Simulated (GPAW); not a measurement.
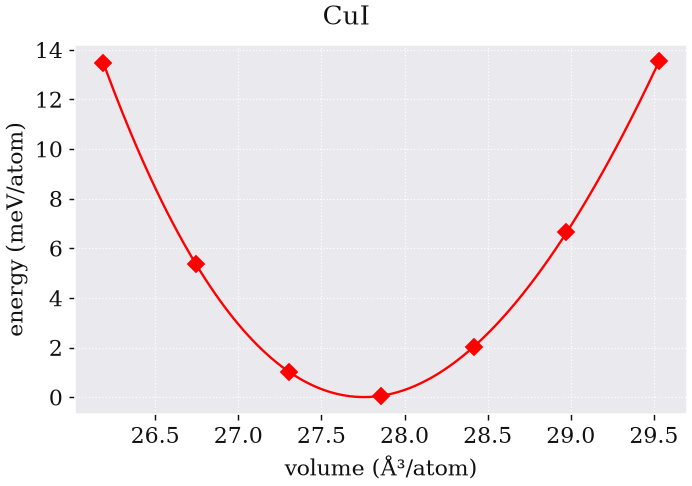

The picture above shows the energy against volume for CuI, space group F-43m (No. 216).

Starting cell:
```xyz
2
Lattice="0.0000 3.0315 3.0315 3.0315 0.0000 3.0315 3.0315 3.0315 0.0000" Properties=species:S:1:pos:R:3 pbc="T T T"
I     0.0000    0.0000    0.0000
Cu    4.5473    4.5473    4.5473
```

How it was computed, with GPAW 26.7.0: PAW DFT in plane waves, on a grid or in atomic orbitals, no spin polarisation; energies at scaled volumes of the given cell, shape and fractions fixed, counted from the fit's minimum, third-order Birch-Murnaghan fit. Level: r2SCAN.

| setting | value |
| --- | --- |
| k mesh | 6×6×6 |
| occupations | Fermi–Dirac |
| smearing width | 0.05 eV |
| potentials | GPAW PAW data sets (gpaw data 1.2.1) |
| wave cutoff | 600 eV |
| program settings | basis pw |

This calculation gives: equilibrium volume 27.75 Å³/atom and bulk modulus 43.3 GPa.

Now the level changes from r2SCAN without Hubbard U: Cu d 3 eV to r2SCAN with Hubbard U: Cu d 3 eV. Predict the effect.

The equilibrium volume rises from 27.75 to 28.29 Å³/atom (+1.9 %) and the bulk modulus falls from 43.3 to 39.5 GPa (−8.8 %).

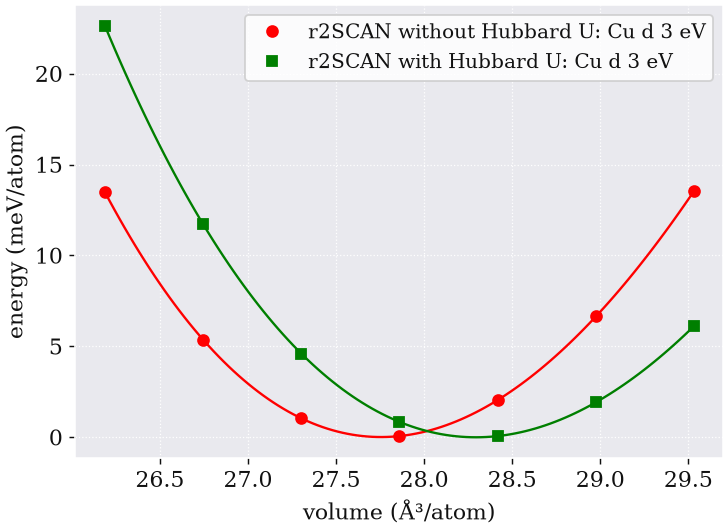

The two results together.

For both, limits of the calculation: the fit and the printed pressures don't fully agree, or the minimum lies near the end of the range.

V0 and the bulk modulus come from third-order Birch–Murnaghan fits.

Wall-clock times with 2 atoms in the input: r2SCAN equation of state, 3.7 min; r2SCAN+U equation of state, 5.8 min. They ran on one thread of AMD EPYC 7R43 (Zen 3). Each time covers all that its run computed. The hosts were shared with other jobs, which can slow a run.
